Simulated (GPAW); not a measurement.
**Optical response of C**

Aim: the dielectric function of C, and the optical constants that follow from it. The cell comes from an older database entry, whose edges can differ from later determinations, mostly by under a per cent.

Main program and level: GPAW 26.7.0; DFT, PBE, plane-wave PAW (GPAW data sets), scalar-relativistic, RPA, optical limit.

The database entry behind the starting cell differs from later determinations by our own check (an axis about 1.2 % long against later determinations), so it need not match the best structure at ambient conditions.

## (1) Set-up

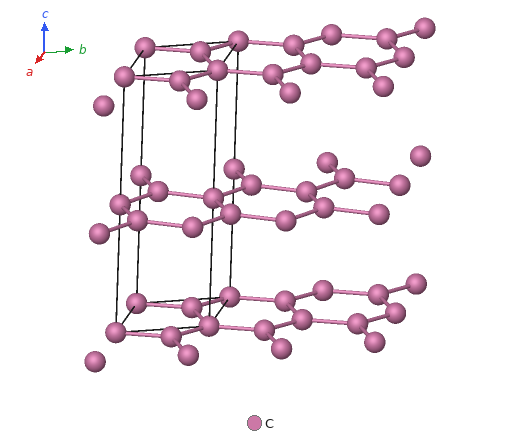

The starting structure, seen slightly off an axis (carbon pink). 2×3×1 cells are drawn. Bonds to atoms that aren't drawn are left out. Some periodic images of atoms are drawn too.

Coordinates:

```
C
1.0
     2.47000    0.00000    0.00000
    -1.23500    2.13908    0.00000
     0.00000    0.00000    6.79000
C
4
Direct
  0.66667 0.33333 0.50500
  0.33333 0.66667 0.00500
  0.00000 0.00000 0.50000
  0.00000 0.00000 0.00000
```

## (2) Ground state

The self-consistent density comes first; it also tells whether there is a gap, which decides the occupations and the need for a Drude term.

This step: DFT, PBE, plane-wave PAW (GPAW data sets), scalar-relativistic, ground state (GPAW 26.7.0).

Contents of gs.py:

```python
from ase import Atoms
from ase.dft.bandgap import bandgap
from gpaw import GPAW, PW, FermiDirac

atoms = Atoms(['C', 'C', 'C', 'C'],
              cell=[[2.470000000000, 0.000000000000, 0.000000000000],
                    [-1.235000000000, 2.139082747300, 0.000000000000],
                    [0.000000000000, 0.000000000000, 6.790000000000]],
              scaled_positions=[[0.666666666700, 0.333333333300, 0.505000000000],
                                [0.333333333300, 0.666666666700, 0.005000000000],
                                [0.000000000000, 0.000000000000, 0.500000000000],
                                [0.000000000000, 0.000000000000, 0.000000000000]],
              pbc=[True, True, True])
atoms.calc = GPAW(mode=PW(500), xc='PBE', kpts={'size': (12, 12, 4), 'gamma': True},
                  occupations=FermiDirac(0.05), maxiter=150, txt='gs.txt')
print('energy (eV)', atoms.get_potential_energy())
print('Fermi level (eV)', atoms.calc.get_fermi_level())
print('valence electrons', atoms.calc.get_number_of_electrons())
print('gap (eV)', bandgap(atoms.calc, output=None)[0])
print('direct gap (eV)', bandgap(atoms.calc, direct=True, output=None)[0])
atoms.calc.write('gs.gpw')
```

On the command line:

```sh
OMP_NUM_THREADS=1 python gs.py
```

Numbers of over 12 decimals in the logs are rounded to 6 here.

The log of the run:

```text
__  _  _
 | _ |_)|_||  |
 |__||  | ||/\| - 26.7.0

Versions:
  Python: 3.12.14
  ASE:    3.29.0
  Numpy:  2.5.5
  Scipy:  1.18.1
  Libxc:  7.0.0

Input parameters:
  mode=PW(ecut=500.0),
  kpts=MonkhorstPack(size=(12, 12, 4), gamma=True),
  maxiter=150,
  occupations=Occupations(name='fermi-dirac', width=0.05, fixmagmom=False),
  xc=XC(name='PBE')

Diagonalizing LCAO Hamiltonian
Converting LCAO to pw mode

       C   C

       CC

Atoms  # Å, Bohr magnetons
|   | symbol |         x |        y |        z |    initial magnetic moments |
| 0 |      C |  1.235000 | 0.713028 | 3.428950 | ( 0.0000,  0.0000,  0.0000) |
| 1 |      C | -0.000000 | 1.426055 | 0.033950 | ( 0.0000,  0.0000,  0.0000) |
| 2 |      C |  0.000000 | 0.000000 | 3.395000 | ( 0.0000,  0.0000,  0.0000) |
| 3 |      C |  0.000000 | 0.000000 | 0.000000 | ( 0.0000,  0.0000,  0.0000) |

Unit cell  # Å
| periodic |         x |        y |        z |  lengths |     angles |
|      yes |  2.470000 | 0.000000 | 0.000000 | 2.470000 |  90.000000 |
|      yes | -1.235000 | 2.139083 | 0.000000 | 2.470000 |  90.000000 |
|      yes |  0.000000 | 0.000000 | 6.790000 | 6.790000 | 120.000000 |

Number of symmetries: 6
Symmetry operations  # r_c * U_cc + t_c -> r_c
|   | kind |            matrix            |
| 0 |  σ   |  1, 1, 0,  0,-1, 0,  0, 0, 1 |
| 1 |  E   |  1, 0, 0,  0, 1, 0,  0, 0, 1 |
| 2 |  C3  |  0, 1, 0, -1,-1, 0,  0, 0, 1 |
| 3 |  σ   |  0,-1, 0, -1, 0, 0,  0, 0, 1 |
| 4 |  σ   | -1, 0, 0,  1, 1, 0,  0, 0, 1 |
| 5 |  C3  | -1,-1, 0,  1, 0, 0,  0, 0, 1 |

BZ-sampling:
  Number of BZ points: 576
  Number of IBZ points: 69

  Monkhorst-Pack size: [12, 12, 4]
  Monkhorst-Pack shift: [0.041667, 0.041667, 0.125]

K-points  # in reciprocal-cell coordinates
|     |                                coordinates |     weight |
|   0 | ( -0.00000000,  -0.00000000,   0.00000000) | 0.00173611 |
|   1 | ( -0.00000000,  -0.00000000,   0.25000000) | 0.00347222 |
|   2 | ( -0.00000000,  -0.00000000,   0.50000000) | 0.00173611 |
|   3 | (  0.08333333,  -0.00000000,  -0.25000000) | 0.01041667 |
|   4 | (  0.08333333,  -0.00000000,   0.00000000) | 0.01041667 |
|   5 | (  0.08333333,  -0.00000000,   0.25000000) | 0.01041667 |
|   6 | (  0.08333333,  -0.00000000,   0.50000000) | 0.01041667 |
|   7 | (  0.16666667,  -0.08333333,   0.00000000) | 0.01041667 |
|   8 | (  0.16666667,  -0.08333333,   0.25000000) | 0.02083333 |
|   9 | (  0.16666667,  -0.08333333,   0.50000000) | 0.01041667 |
| ... |                                            |            |
|  68 | (  0.50000000,   0.50000000,   0.50000000) | 0.00520833 |

Plane wave coefficients: 936
Cutoff: 500.0 eV

Spin-components: 1 (collinear spins)
Bands:           14
Projectors:      20
Spin-degeneracy: 2
Datatype:        complex128

Parallelization:
  kpt:    1
  domain: 1
  band:   1

Density:
  Valence electrons: 16.0
  Components: 1
  Grid points: [14 14 36]
  Charge: 0.0  # |e|

Potential:
  Grid points: [14 14 36]

species:
  C:
    name:    Carbon
    id:
    Z:       6.0
    valence: 4
    core:    2
    charge:  0.0  # [|e|]
    compensation charges:
      type: gauss
      rc: 0.20  # [Å]
      lmax: 2
    cutoffs:
      filter: 1.14  # [Å]
      core: 1.14  # [Å]
    projectors
    | kind |    occ | energy [eV] | rcut [Å] |
    |   2s |  2.000 |     -13.751 |    0.635 |
    |   2p |  2.000 |      -5.284 |    0.635 |
    |    s |        |      13.461 |    0.635 |
    |    p |        |      21.927 |    0.635 |
    |    d |        |       0.000 |    0.635 |

    Using partial waves for C as LCAO basis

Reference energy: -4110.512462  # eV

eigensolver:
  PPCG
  Converge bands: occupied
  niter=2

density mixing:
  MSR1-Mixer
  Pratt-step length: 0.05
  Maximum mixing coefficient: 0.75
  Old densities: 10
  SVD Regularization: 0.005
  Good broyden scale: 1.0
  Trust region scale: 1.0
  Backstep threshold: 4.0
  History deletion threshold: 6.0
  Fourier metric: weight=20.0, sigma=0.015

occupation numbers:
  Fermi-Dirac:
    width: 0.0500  # eV

poisson solver:
  ecut: 4000.0  # eV

xc functional:
  name: PBE with 2 nearest neighbor stencil

convergence criteria:
- Maximum [total energy] change in last 3 cyles: 0.0005 eV / valence electron
- Maximum integral of absolute [dens]ity change: 0.0001 electrons / valence electron
- Maximum integral of absolute [eigenst]ate change: 4e-08 eV^2 / valence electron
maximum number of iterations: 150

SCF iterations
|iter     |      energy | eigst |  dens |
|iter:   1||  -38.671011 | +0.57 |       |
|iter:   2||  -38.421752 | -1.59 | -0.76 |
|iter:   3||  -36.771929 | -0.93 | -0.79 |
|iter:   4||  -36.786604 | -2.52 | -1.60 |
|iter:   5||  -36.791049 | -3.94 | -2.00 |
|iter:   6||  -36.791073c| -5.44 | -3.16 |
|iter:   7||  -36.791076c| -6.28 | -3.48 |
|iter:   8||  -36.791078c| -7.18 | -3.80 |
|iter:   9||  -36.791078c| -7.94c| -4.94c|

Converged in 9 steps
SCF loop duration: 16.702 s (1.856 s/step)
Energy contributions relative to reference atoms: (reference = -4110.512462)

Energy contributions:
  Kinetic:          33.817271
  Coulomb:         -34.975791
  Zero:              0.038496
  External:          0.000000
  Xc:              -35.669858
  Entropy:          -0.002393
  Spinorbit:         0.000000
  ----------------------------
  Free energy:     -36.792274
  Extrapolated:    -36.791078

dipole moment: (-4.885861, -8.462559, -26.129498)  # |e|*Ang

Fermi level: 6.009
Eigenvalues  # (at kpt = [-0.000, -0.000, 0.000])
| band index |      eig [eV] | occ [0-2] |
|          0 |       -13.579 |     2.000 |
|          1 |       -13.305 |     2.000 |
|          2 |        -2.412 |     2.000 |
|          3 |        -0.553 |     2.000 |
|          4 |         2.997 |     2.000 |
|          5 |         2.997 |     2.000 |
|          6 |         3.014 |     2.000 |
|          7 |         3.014 |     2.000 |
|          8 |        10.205 |     0.000 |
|          9 |        14.302 |     0.000 |
|         10 |        14.302 |     0.000 |
|         11 |        14.351 |     0.000 |
|         12 |        14.351 |     0.000 |
|         13 |        16.326 |     0.000 |

No gap
No difference between direct/indirect transitions

--- standard output ---
energy (eV) -36.791078
Fermi level (eV) 6.008745
valence electrons 16.0
gap (eV) 0.0
direct gap (eV) 0.0
```

It took 23 s on 1 thread of AMD EPYC 7R43, shared host; peak memory 0.15 GiB.

Numbers from this step:

| Quantity | Value |
| --- | --- |
| energy | -36.79 eV |
| Fermi energy | 6.009 eV |
| electrons | 16 |

There are states at the Fermi level within the smearing, so the occupations stay smeared and the carriers get a Drude term.

## (3) Bands for the response

The response needs many more empty bands than the density does.

This step: DFT, PBE, plane-wave PAW (GPAW data sets), scalar-relativistic, bands at fixed density (GPAW 26.7.0).

Contents of nscf.py:

```python
from ase.dft.bandgap import bandgap
from gpaw import GPAW, FermiDirac

calc = GPAW('gs.gpw').fixed_density(kpts={'size': (15, 15, 5), 'gamma': True}, nbands=33, convergence={'bands': 27},
                                    occupations=FermiDirac(0.05), txt='nscf.txt')
print('gap (eV)', bandgap(calc, output=None)[0])
print('direct gap (eV)', bandgap(calc, direct=True, output=None)[0])
print('top band over the Fermi level (eV)', min(calc.get_eigenvalues(kpt=k)[26] for k in range(len(calc.get_ibz_k_points()))) - calc.get_fermi_level())
calc.write('full.gpw', mode='all')
```

On the command line:

```sh
OMP_NUM_THREADS=1 python nscf.py
```

The log of the run:

```text
Diagonalizing LCAO Hamiltonian
Converting LCAO to pw mode
convergence criteria:
- Maximum integral of absolute [eigenst]ate change: 4e-08 eV^2 / valence electron
maximum number of iterations: 150

SCF iterations
|iter     |      energy | eigst |  dens |
|iter:   1||             | +2.83 |       |
|iter:   2||             | +1.35 |       |
|iter:   3||             | -0.42 |       |
|iter:   4||             | -1.97 |       |
|iter:   5||             | -3.42 |       |
|iter:   6||             | -4.55 |       |
|iter:   7||             | -5.61 |       |
|iter:   8||             | -6.55 |       |
|iter:   9||             | -7.32 |       |
|iter:  10||             | -7.77c|       |
SCF steps: 10
  __  _  _
 | _ |_)|_||  |
 |__||  | ||/\| - 26.7.0

Versions:
  Python: 3.12.14
  ASE:    3.29.0
  Numpy:  2.5.5
  Scipy:  1.18.1
  Libxc:  7.0.0

Input parameters:
  mode=PW(ecut=500.0),
  convergence={'bands': 27},
  gpts=array([14, 14, 36]),
  kpts=MonkhorstPack(size=(15, 15, 5), gamma=True),
  maxiter=150,
  nbands=33,
  occupations=Occupations(name='fermi-dirac', width=0.05, fixmagmom=False),
  parallel={},
  xc=XC(name='PBE')

--- standard output ---
gap (eV) 0.0
direct gap (eV) 0.0
top band over the Fermi level (eV) 26.510386
```

The job ended after 78 s (1 thread; peak memory 0.21 GiB).

## (4) Dielectric function, RPA

Transitions between filled and empty bands, summed over the zone, give the optical response, so mesh, band count and broadening shape it.

The induced potential is part of this response.

This step: DFT, PBE, plane-wave PAW (GPAW data sets), scalar-relativistic, RPA, optical limit (GPAW 26.7.0).

Contents of df.py:

```python
from gpaw.response.df import DielectricFunction

df = DielectricFunction('full.gpw', frequencies={'type': 'nonlinear', 'domega0': 0.03, 'omega2': 8},
                        ecut=50,
                        eta=0.15,
                        nbands=27,
                        rate=0.1,
                        txt='df.txt')
for direction in ['x', 'z']:
    df.get_dielectric_function(xc='RPA', direction=direction, filename=f'df_{direction}.csv')
```

On the command line:

```sh
OMP_NUM_THREADS=1 python df.py
```

The log of the run:

```text
Using integrator: PointIntegrator
NonLinearFrequencyDescriptor(from 0.000 to 51.823 eV, 470 points)
Nonperiodic BCs:  [False False False]
Using integrator: PointIntegrator
NonLinearFrequencyDescriptor(from 0.000 to 51.823 eV, 470 points)
Nonperiodic BCs:  [False False False]
Using integrator: PointIntegrator

Calculating chi0 body with:
    Ground state adapter containing:
    Number of spins: 1
    Number of kpoints: 1125
    Number of irreducible kpoints: 119
    Number of completely occupied states: 6
    Number of partially occupied states: 10

    Linear response parametrization:
    q_c: [0.0, 0.0, 0.0]
    Number of frequency points: 470
    Planewave cutoff: 50.0
    Number of bands: 27
    Number of planewaves: 37
    Broadening (eta): 0.15

Integrating chi0 body.

Symmetries of q_c:
    Direct symmetries (Uq -> q): 6
    Indirect symmetries (TUq -> q): 6
In total 12 allowed symmetries.

119 groups of equivalent kpoints. 89.422222% reduction.

Integral kind: spectral function

Calculating chi0 optical extensions with:
    Ground state adapter containing:
    Number of spins: 1
    Number of kpoints: 1125
    Number of irreducible kpoints: 119
    Number of completely occupied states: 6
    Number of partially occupied states: 10

    Linear response parametrization:
    Number of frequency points: 470
    Planewave cutoff: 50.0
    Number of bands: 27
    Number of planewaves: 37
    Broadening (eta): 0.15
Integrating chi0 head and wings.

Symmetries of q_c:
    Direct symmetries (Uq -> q): 6
    Indirect symmetries (TUq -> q): 6
In total 12 allowed symmetries.

119 groups of equivalent kpoints. 89.422222% reduction.

Integral kind: spectral function wings

Calculating drude chi0 with:
    Number of frequency points:470
    Plasma frequency decay rate: 0.1 eV

    Ground state adapter containing:
    Number of spins: 1
    Number of kpoints: 1125
    Number of irreducible kpoints: 119
    Number of completely occupied states: 6
    Number of partially occupied states: 10

Symmetries of q_c:
    Direct symmetries (Uq -> q): 6
    Indirect symmetries (TUq -> q): 6
In total 12 allowed symmetries.

119 groups of equivalent kpoints. 89.422222% reduction.

Integral kind: intraband
Plasma frequency:
[[0.73+0.j 0.  +0.j 0.  +0.j]
 [0.  +0.j 0.73+0.j 0.  -0.j]
 [0.  +0.j 0.  -0.j 0.35+0.j]]
```

Wall time 16 s (1 thread); peak memory 0.19 GiB.

Read-outs, printed or worked out from the files:

```
centre of weight of the strongest loss peak in the window : 6.895 eV
```

Some rows of df_x.csv (energy; Re and Im without local fields; Re and Im with them):

```text
0.000000, 259.398488, 0.000000, 259.254590, 0.000000
0.429336, -11.319836, 69.518259, -11.419442, 69.512338
0.878195, -9.718447, 11.737018, -9.831926, 11.729279
1.347938, 8.721228, 7.809052, 8.583509, 7.786571
1.840057, 2.898199, 10.395431, 2.777664, 10.355906
2.356191, 5.271780, 7.514993, 5.141357, 7.458186
2.898142, 2.332111, 9.548639, 2.229128, 9.453819
3.467895, 3.635533, 8.717794, 3.542257, 8.605883
4.067647, -2.728887, 14.124431, -2.618200, 13.967457
4.699832, -4.574532, 4.775948, -4.559309, 4.746912
5.367152, -2.467072, 3.014839, -2.462752, 2.988296
6.072622, -0.756082, 1.413343, -0.778570, 1.389094
6.819608, 0.271532, 0.982806, 0.238126, 0.958917
7.611886, 0.998714, 0.639559, 0.956116, 0.618239
8.453705, 1.755821, 0.390270, 1.694965, 0.371863
9.349861, 2.608743, 0.277618, 2.511551, 0.258446
10.305790, 3.763173, 0.436988, 3.582637, 0.386733
11.327680, 5.976266, 2.355311, 5.623317, 1.841742
12.422601, 3.968874, 3.754401, 4.236955, 3.605749
13.598673, 2.902117, 8.540544, 3.346221, 8.349717
```

The Im ε has structure finer than the step of the table below, so its rows give means over 1 eV, whole bins alone (the curve runs from 0.305 to 14.0 eV). Peaks (eV: height): E ∥ x 1.6: 15.8, 2.7: 12.0, 3.9: 15.6, 13.7: 8.64; E ∥ z 3.7: 0.894, 11.5: 5.75, 13.2: 3.24.

Sum at mesh points, not converged in k. Table of Im ε by photon energy; means over each step:

```tsv
photon energy (eV)	E ∥ x	E ∥ z
1	17.0	0.0937
2	9.52	0.460
3	9.04	0.473
4	11.1	0.676
5	4.21	0.261
6	1.64	0.138
7	0.803	0.0832
8	0.476	0.0842
9	0.299	0.119
10	0.332	0.368
11	0.992	2.94
12	3.57	4.28
13	5.78	2.61
```

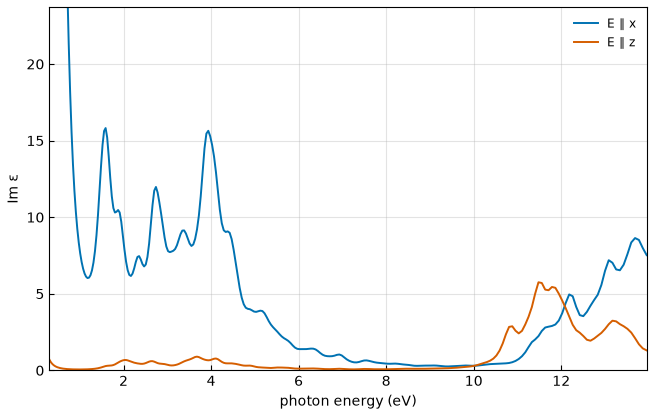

Im ε against photon energy. Below 1 eV the curve runs off the scale.

Values under 1 per cm are given as 1; sum at mesh points, not converged in k. The absorption coefficient by photon energy:

```tsv
photon energy (eV)	E ∥ x (1/cm)	E ∥ z (1/cm)
1	2.5e5	1842
2	3.9e5	40162
3	5.0e5	35420
4	1.1e6	91739
5	9.6e5	43166
6	6.9e5	22294
7	4.5e5	21826
8	1.5e5	17857
9	95570	29739
10	85223	73266
11	1.8e5	6.2e5
12	9.0e5	1.8e6
13	1.6e6	1.1e6
```

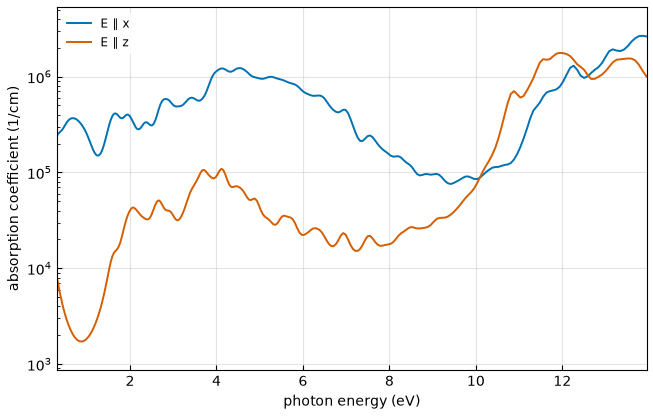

Absorption coefficient against photon energy.

The reflectivity at normal incidence has structure finer than the step of the table below, so its rows give means over 1 eV, whole bins alone (the curve runs from 0.305 to 14.0 eV). Peaks (eV: height): E ∥ x 1.6: 45.9, 4.7: 58.7; E ∥ z 1.9: 7.20, 11.9: 27.8, 13.7: 22.3.

Sum at mesh points, not converged in k. Reflectivity at normal incidence against photon energy; means over each step:

```tsv
photon energy (eV)	E ∥ x (%)	E ∥ z (%)
1	51.8	5.58
2	35.7	6.37
3	34.8	5.66
4	45.7	4.83
5	50.6	3.57
6	37.5	4.24
7	11.2	5.08
8	1.75	6.22
9	4.02	7.93
10	8.20	11.8
11	14.8	19.4
12	21.0	24.6
13	26.6	15.8
```

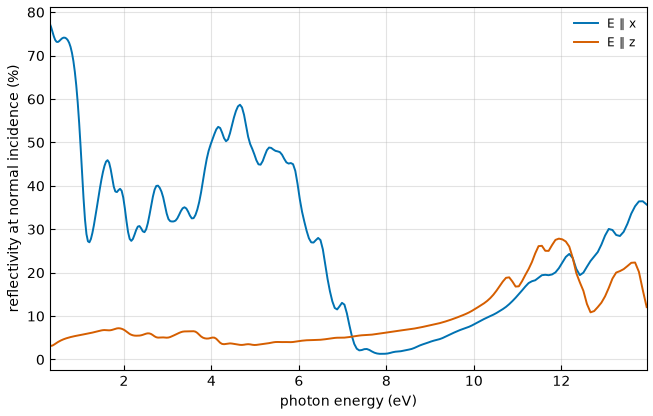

Reflectivity at normal incidence, plotted against photon energy.

The loss function −Im 1/ε at q → 0 has structure finer than the step of the table below, so its rows give means over 0.5 eV, whole bins alone (the curve runs from 0.305 to 14.0 eV). Peaks (eV: height): E ∥ x 6.71: 1.08, 7.10: 1.24; E ∥ z 4.16: 0.158, 12.59: 0.427.

Sum at mesh points, not converged in k. Loss function −Im 1/ε at q → 0 against energy loss; means over each step:

```tsv
energy loss (eV)	E ∥ x	E ∥ z
1.0	0.0928	0.00942
1.5	0.0624	0.0248
2.0	0.107	0.0727
2.5	0.0779	0.0755
3.0	0.0983	0.0619
3.5	0.0895	0.0978
4.0	0.0692	0.137
4.5	0.0969	0.0990
5.0	0.172	0.0561
5.5	0.231	0.0348
6.0	0.470	0.0240
6.5	0.834	0.0178
7.0	1.04	0.0138
7.5	0.529	0.0117
8.0	0.241	0.00998
8.5	0.115	0.0118
9.0	0.0625	0.0116
9.5	0.0384	0.0127
10.0	0.0309	0.0184
10.5	0.0282	0.0374
11.0	0.0299	0.0857
11.5	0.0627	0.121
12.0	0.0825	0.221
12.5	0.105	0.384
13.0	0.0950	0.280
13.5	0.108	0.385
```

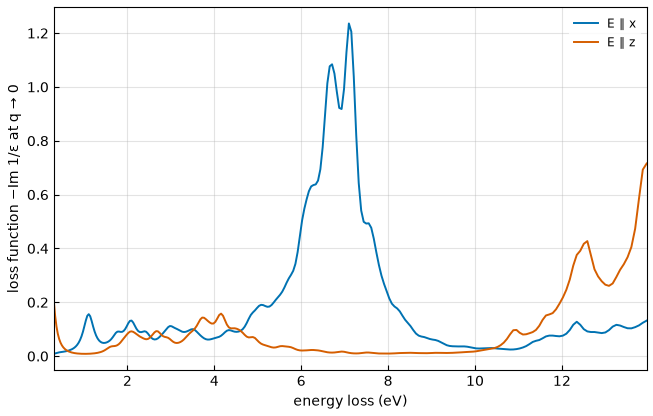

Loss function −Im 1/ε at q → 0, plotted against energy loss.

The Im ε, E ∥ x has structure finer than the step of the table below, so its rows give means over 1 eV, whole bins alone (the curve runs from 0.305 to 14.0 eV). Peaks (eV: height): without local fields 1.6: 15.9, 2.7: 12.1, 3.9: 15.9, 13.7: 8.74; with local fields 1.6: 15.8, 2.7: 12.0, 3.9: 15.6, 13.7: 8.64.

Sum at mesh points, not converged in k. Im ε, E ∥ x against photon energy; means over each step:

```tsv
photon energy (eV)	without local fields	with local fields
1	17.0	17.0
2	9.56	9.52
3	9.15	9.04
4	11.3	11.1
5	4.24	4.21
6	1.67	1.64
7	0.823	0.803
8	0.495	0.476
9	0.318	0.299
10	0.370	0.332
11	1.24	0.992
12	4.11	3.57
13	6.01	5.78
```

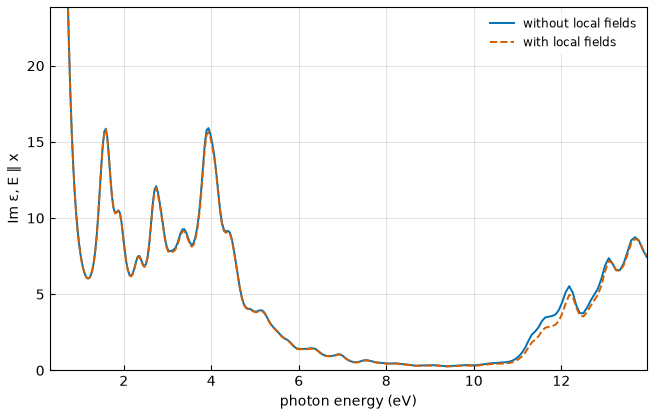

Im ε, E ∥ x, plotted against photon energy. Below 1 eV the curve runs off the scale.

At chosen wavelengths:

```tsv
wavelength (nm)	n x	k x	R (%) x	1/α x	n z	k z	R (%) z	1/α z
633	2.35	2.012	38.4	25 nm	1.69	0.185	7.0	272 nm
532	2.68	1.385	30.7	31 nm	1.59	0.141	5.5	300 nm
450	2.93	2.021	40.0	18 nm	1.55	0.161	5.1	222 nm
405	2.45	1.574	31.9	20 nm	1.58	0.104	5.2	310 nm
365	2.61	1.740	35.0	17 nm	1.65	0.182	6.5	160 nm
248	1.01	1.888	46.7	10 nm	1.44	0.086	3.3	231 nm
193	0.67	0.963	27.8	16 nm	1.54	0.037	4.5	416 nm
```

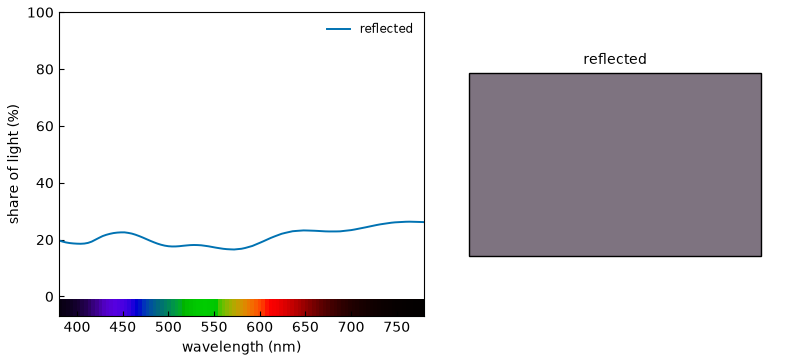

Light reflected across the visible range, with the colour that it makes of daylight (sRGB).

In reflection the computed colour is faintly violet: x = 0.311, y = 0.304, luminous reflectivity 18 %.

## (5) Outcome

| Item | Value |
| --- | --- |
| centre of weight of the strongest loss peak in the window, first axis | 6.90 eV |

In words: At this level (PBE, RPA) C is a metal. The mesh is too coarse to trust the carriers' weight, the reflectivity or the colour to better than tens of per cent. In reflection the computed colour is faintly violet: x = 0.311, y = 0.304, luminous reflectivity 18 %. The carriers' damping of 0.1 eV is typed, not computed; it shapes the response at the lowest energies. GPAW's carrier term has the form −ωp²/(ω + i·rate)², which damps like twice the rate and fails at low energy, so the curves leave the lowest energies out. The sum runs over mesh points 0.20 Å⁻¹ apart with no interpolation, so peaks are partly noise of the mesh, and the Drude plasma energy, a sum over the Fermi surface, isn't converged. Besides steps told in other documents, this task had 5 steps that the program refused or didn't finish; those not told in a step above aren't shown.

[Machine, clock and banner lines and Python warnings are left out of the logs.]

[Logs are printed without paths, hosts, clocks, repeated set-up lines and the standing remarks that a program may print on its own settings, such as how far it seeks lower states.]

[Hosts, paths, dates, database ids (printed as entryN), source tags and the programs' standing remarks are cut or masked in the printed files.]
